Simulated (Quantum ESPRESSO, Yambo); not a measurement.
# A GW chain in Yambo: AgBr (Fm-3m), part 3 of 3

Aim: the G0W0 gap of AgBr (Fm-3m) on PBE with spin-orbit coupling, step by step.

Quantum ESPRESSO 7.5 and Yambo 5.3.0; PBE and many-body steps on it, plane waves. Known limits of the many-body steps: not at the basis limit; d shell near the gap, gap tends to lie low; coarse k mesh.

So far. Step 3 (Bands along the symmetry lines): The gap is 0.588 eV, as in the run before at this level. Step 4 (Empty states on the mesh, 4×4×4 mesh, 490 bands): On this mesh the gap is 0.588 eV.

The database entry behind the starting cell differs from later determinations by our own check (about 0.6 % short of the room-temperature cell), so it need not match the best structure at ambient conditions.

## (6) Screening and self-energy, 4×4×4 mesh, 490 bands, screening to 231.3 eV

Now the one-shot GW correction: screening in the RPA, then the self-energy of the levels asked for.

This step: G0W0 on PBE with spin-orbit coupling, plane waves, norm-conserving pseudopotentials.

The input, gw4.in:

```
HF_and_locXC
gw0
dyson
ppa
em1d
rim_cut
RandQpts= 1000000
RandGvec= 1 RL
EXXRLvcs= 76 Ry
VXCRLvcs= 304 Ry
Chimod= "HARTREE"
% BndsRnXp
 1 | 490 |
%
NGsBlkXp= 17 Ry
% LongDrXp
 1 | 1 | 1 |
%
% GbndRnge
 1 | 490 |
%
DysSolver= "n"
ExtendOut
PPAPntXp= 27.21138 eV
% QPkrange
 3 | 3 | 33 | 40 |
 1 | 1 | 33 | 40 |
%
```

Run with:

```bash
$ OMP_NUM_THREADS=1 mpirun -n 4 yambo -F gw4.in -J gw4 -C gw4 > gw4.log
```

Output:

```text
 Yambo, version 5.3.0

 [02] CORE Variables Setup
 =========================

  [... cell, symmetries and grids as in the set-up ...]

  [02.05] Energies & Occupations
  ==============================

  [X] === General ===
  [X] Electronic Temperature                        :  0.000000  0.000000 [eV K]
  [X] Bosonic    Temperature                        :  0.000000  0.000000 [eV K]
  [X] Finite Temperature mode                       : no
  [X] El. density                                   :  0.76131E+24 [cm-3]
  [X] Fermi Level                                   :  9.810201 [eV]

  [X] === Gaps and Widths ===
  [X] Conduction Band Min                           :  0.587811 [eV]
  [X] Valence Band Max                              :  0.000000 [eV]
  [X] Filled Bands                                  :   36
  [X] Empty Bands                                   :    37   490
  [X] Direct Gap                                    :  2.426117 [eV]
  [X] Direct Gap localized at k                     :  1
  [X] Indirect Gap                                  :  0.587811 [eV]
  [X] Indirect Gap between kpts                     :  3  1
  [X] Last valence band width                       :  2.180616 [eV]
  [X] 1st conduction band width                     :  4.307866 [eV]

 [03] Transferred momenta grid and indexing
 ==========================================

 IBZ Q-points                                      :   8
 BZ  Q-points                                      :   64

 K/Q-points units:
 rlu = crystal or reduced units; cc = cartesian coordinates; iku = interal k-units

 Q [1]          [rlu]:  0.000000  0.000000  0.000000
 Q [2]          [rlu]:  0.11377E-17  0.11377E-17  0.25000
 Q [3]          [rlu]: -0.22755E-17 -0.22755E-17 -0.50000
 Q [4]          [rlu]: -0.11010E-17  0.25000      0.25000
 Q [5]          [rlu]:  0.15016E-16  0.25000      0.50000
 Q [6]          [rlu]: -0.22755E-17  0.25000     -0.25000
 Q [7]          [rlu]:  0.22019E-17 -0.50000     -0.50000
 Q [8]          [rlu]:  0.250000 -0.500000 -0.250000

 [04] Coloumb potential Random Integration (RIM)
 ===============================================

  [04.01] RIM initialization
  ==========================

  * Diagonal components only detected *

  8 x (sBL volume)        :  0.097165 [a.u.]
  sBZ random points       :  1000000
  Points outside the sBZ  :   7968281
  RL volume               :  0.777319 [a.u.]
  Integrated volume       :  0.780413 [a.u.]

  [04.02] RIM integrals
  =====================

  Gamma point sphere radius             :  0.083391 [a.u.]
  Points outside the sphere             :   800476
  [Int_sBZ(q=0) 1/q^2]*(Vol_sBZ)^(-1/3) =:  7.776341
                                 should be <:  7.795600

  Summary of Coulomb integrals for non-metallic bands |Q|[au] RIM/Bare

  Q [1] 0.100000E-4 0.997530 * Q [2] 0.250811 1.068455
  Q [4] 0.289612 1.066792 * Q [6] 0.409573 1.029758
  Q [5] 0.480267 1.022667 * Q [3] 0.501623 1.020719
  Q [7] 0.579224 1.017590 * Q [8] 0.647592 1.014588

 [05] Dipoles
 ============

  [05.01] Setup: observables and procedures
  =========================================

  [WARNING] [x,Vnl] slows the Dipoles computation. To neglect it rename the ns.kb_pp file

 [06] Dynamic Dielectric Matrix (PPA)
 ====================================

 [WR./gw4//ndb.pp]---------------------------------------------------------------
  Brillouin Zone Q/K grids (IBZ/BZ)                :    8   64    8   64
  RL vectors                                       :   4477 [WF]
  Coulomb cutoff potential                         : none
  Electronic Temperature                           :  0.000000 [K]
  Bosonic    Temperature                           :  0.000000 [K]
  PPA    diel. fun.  energies                      : Perdew, Burke & Ernzerhof(X)+Perdew, Burke & Ernzerhof(C)
  wavefunctions                                    : Perdew, Burke & Ernzerhof(X)+Perdew, Burke & Ernzerhof(C)
  Global Gauge                                     : length
  X matrix size                                    :   387
  X band range                                     :     1   490
  X e/h energy range                               : -1.000000 -1.000000 [eV]
  X Time ordering                                  : R
  X Hxc Kernel                                     : HARTREE
  X Drude frequency                                :  0.000000  0.000000
  X poles                                          :  100.0000 [o/o]
  RL vectors in the sum                            :   4477
  [r,Vnl] included                                 : yes
  Field direction                                  :  0.577350E-5  0.577350E-5  0.577350E-5
  BZ energy Double Grid                            : no
  BZ energy DbGd points                            : 0
  BZ Q point size factor                           : -1.000000
  X Optical Averaged directions                    : none

 [07] Local Exchange-Correlation + Non-Local Fock
 ================================================

 [VXC] Plane waves :  28571
 [EXS] Plane waves :   3647

 QP @ state[ 1 ] K range:  1  1
 QP @ state[ 1 ] b range:   33   40
 QP @ state[ 2 ] K range:  3  3
 QP @ state[ 2 ] b range:   33   40

 [xc] Functional : Perdew, Burke & Ernzerhof(X)+Perdew, Burke & Ernzerhof(C)
 [xc] LIBXC used to calculate xc functional
  PP Number of Atomic Species                      :  2
  NLCC RL compoments                               :  28571
  PP Number of Atomic Species                      :  2
  NLCC RL compoments                               :  28571

 [xc] E_xc :  -26.50157 [Ha]
      E_xc :  -53.00314 [Ry]

  Local XC kind (lXC) : Perdew, Burke & Ernzerhof(X)+Perdew, Burke & Ernzerhof(C)
  Non-Local XC kind (nlXC) : Hartree-Fock

  Corrections @ K [1] :  [eV]
 <33|nlXC|33> = -19.68033 -0.61663E-17 <33|lXC|33> = -14.85735  0.80248E-11
 <34|nlXC|34> = -19.68035  0.25270E-17 <34|lXC|34> = -14.85735  0.95393E-10
 <35|nlXC|35> = -19.68028  0.90596E-17 <35|lXC|35> = -14.85735 -0.15859E-09
 <36|nlXC|36> = -19.68028  0.39416E-17 <36|lXC|36> = -14.85735  0.25469E-09
 <37|nlXC|37> = -7.974820  0.48611E-18 <37|lXC|37> = -11.70332  0.48088E-09
 <38|nlXC|38> = -7.974820 -0.24697E-17 <38|lXC|38> = -11.70332  0.47499E-11
 <39|nlXC|39> = -6.541203  0.16167E-18 <39|lXC|39> = -11.69123 -0.26698E-09
 <40|nlXC|40> = -6.541382 -0.28979E-18 <40|lXC|40> = -11.69123  0.75613E-11

  Corrections @ K [3] :  [eV]
 <33|nlXC|33> = -26.59374  0.17897E-16 <33|lXC|33> = -21.30844 -0.73071E-09
 <34|nlXC|34> = -26.59374 -0.94822E-17 <34|lXC|34> = -21.30844 -0.54643E-09
 <35|nlXC|35> = -25.76841  0.88122E-17 <35|lXC|35> = -20.69499 -0.24755E-09
 <36|nlXC|36> = -25.76841  0.86984E-17 <36|lXC|36> = -20.69499 -0.94467E-09
 <37|nlXC|37> = -5.468402 -0.10088E-17 <37|lXC|37> = -9.408051  0.23519E-10
 <38|nlXC|38> = -5.468402 -0.24639E-17 <38|lXC|38> = -9.408051  0.91592E-09
 <39|nlXC|39> = -9.528947 -0.85769E-18 <39|lXC|39> = -14.59662 -0.68309E-10
 <40|nlXC|40> = -9.528947 -0.77696E-18 <40|lXC|40> = -14.59662 -0.46130E-10

 [08] Dyson equation: Newton solver
 ==================================

  [08.01] G0W0 (W PPA)
  ====================

  [  GW  ] Bands range     :     1   490
  [GW/PPA] G damping       :  0.100000 [eV]

  QP @ state[ 1 ] K range:  1  1
  QP @ state[ 1 ] b range:   33   40
  QP @ state[ 2 ] K range:  3  3
  QP @ state[ 2 ] b range:   33   40

   Sc/G bands                                       :     1   490
   Sc/G damping                                     :  0.100000 ev
   Sc bands terminator                              : no
   Sx RL components                                 :   3647

   QP @ state[ 1 ] K range                          :  1  1
   QP @ state[ 1 ] b range                          :   33   40
   QP @ state[ 2 ] K range                          :  3  3
   QP @ state[ 2 ] b range                          :   33   40
   GF energies kind                                 : Perdew, Burke & Ernzerhof(X)+Perdew, Burke & Ernzerhof(C)
   GF WF`s kind                                     : Perdew, Burke & Ernzerhof(X)+Perdew, Burke & Ernzerhof(C)
   Xs energies kind                                 : Perdew, Burke & Ernzerhof(X)+Perdew, Burke & Ernzerhof(C)
   Xs WF`s kind                                     : Perdew, Burke & Ernzerhof(X)+Perdew, Burke & Ernzerhof(C)

 [11] Game Over & Game summary
```

This step gave:

| Quantity | Value |
| --- | --- |
| G0W0 gap on the points computed | 1.998 eV |
| starting gap on the mesh | 0.5878 eV |
| k of the valence top | 0, 0, -0.5 |
| k of the conduction bottom | 0, 0, 0 |
| least direct G0W0 gap on the computed points | 4.321 eV |
| Z at the valence top | 0.8024 |
| Z at the conduction bottom | 0.8275 |

The gap on the mesh goes from 0.59 eV to 2.00 eV, a correction of +1.41 eV.

Limits: finite bands, cutoff and mesh; d shell near the gap, gap tends to lie low; coarse k mesh. v1 is the top filled band, c1 the lowest empty one. Levels before and after the correction, in eV, zero at the valence-band top of each column:

|  | conduction bottom | valence top |
| --- | --- | --- |
| Kohn-Sham | 0.59 | 0.00 |
| G0W0 | 2.00 | 0.00 |

|  | level | energy (eV) |
| --- | --- | --- |
| Kohn-Sham | Γ v3-v1 | -1.838 |
| Kohn-Sham | Γ c1-c2 | 0.588 |
| Kohn-Sham | Γ c3 | 9.814 |
| Kohn-Sham | (0 0 -0.5) v3 | -0.145 |
| Kohn-Sham | (0 0 -0.5) v2-v1 | 0.000 |
| Kohn-Sham | (0 0 -0.5) c1-c2 | 3.644 |
| Kohn-Sham | (0 0 -0.5) c3 | 6.512 |
| G0W0 | Γ v3-v1 | -2.323 |
| G0W0 | Γ c1-c2 | 1.998 |
| G0W0 | Γ c3 | 11.813 |
| G0W0 | (0 0 -0.5) v3 | -0.120 |
| G0W0 | (0 0 -0.5) v2-v1 | 0.000 |
| G0W0 | (0 0 -0.5) c1-c2 | 5.080 |
| G0W0 | (0 0 -0.5) c3 | 7.989 |

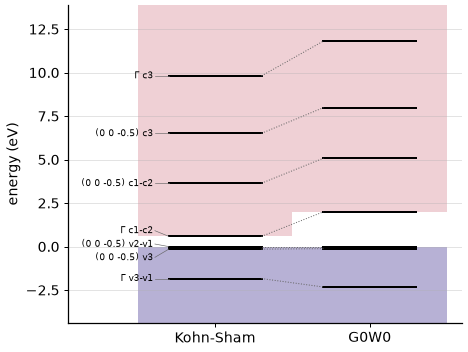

Levels before and after the correction. Shaded: valence and conduction bands.

## (7) Where the time went

Times are wall times on the hardware named with each run, good to a factor of about two.

| step | time | memory (GiB) |
| --- | --- | --- |
| ground state | 28 s | 0.49 |
| bands along the symmetry lines | 25 s | 0.36 |
| empty states on the mesh | 2.2 min | 1.5 |

## (8) Results

```yaml
pbe_gap: 0.59 eV, indirect
g0w0_gap_on_the_mesh: 2.00 eV
gw_settings: 4×4×4 mesh, 490 bands, screening to 231.3 eV, Godby-Needs plasmon pole
known_limits: not at the basis limit; d shell near the gap, gap tends to lie low; coarse k mesh
```

What this shows: G0W0 moves the gap on the mesh from 0.59 eV to 2.00 eV (+1.41 eV), with Z of 0.80 and 0.83 at the edges. Only 2 of the mesh's irreducible points were corrected, so a valley elsewhere could overtake. The dearest step here is «screening and self-energy». Bands and cutoff are finite, so the gap is not at the basis limit. The miss can reach some tenths of an eV and take either sign; the mesh is an error of its own. In the G0W0 run levels were corrected at 2 k points alone, so a gap called «on the mesh» is the least over those, and an edge elsewhere would be missed. The 4×4×4 mesh is coarse for this cell, which bears on the long-range parts of exchange and screening. A d shell, filled or nearly so, lies near the gap. One-shot GW converges very slowly in bands there, not always from below, and on a semilocal start the gap tends to come out low; starts rich in exact exchange can overshoot instead.

[Paths, hosts, dates, memory and timing lines, banners, echoed tables and standing remarks are left out of the program output.]

[Logs are printed without paths, hosts, clocks, repeated set-up lines and the standing remarks that a program may print on its own settings, such as how far it seeks lower states.]

[Runs of the session that timed out or met a known fault of the program may be left out.]

[Hosts, paths, dates, database ids (printed as entryN), source tags and the programs' standing remarks are cut or masked in the printed files.]
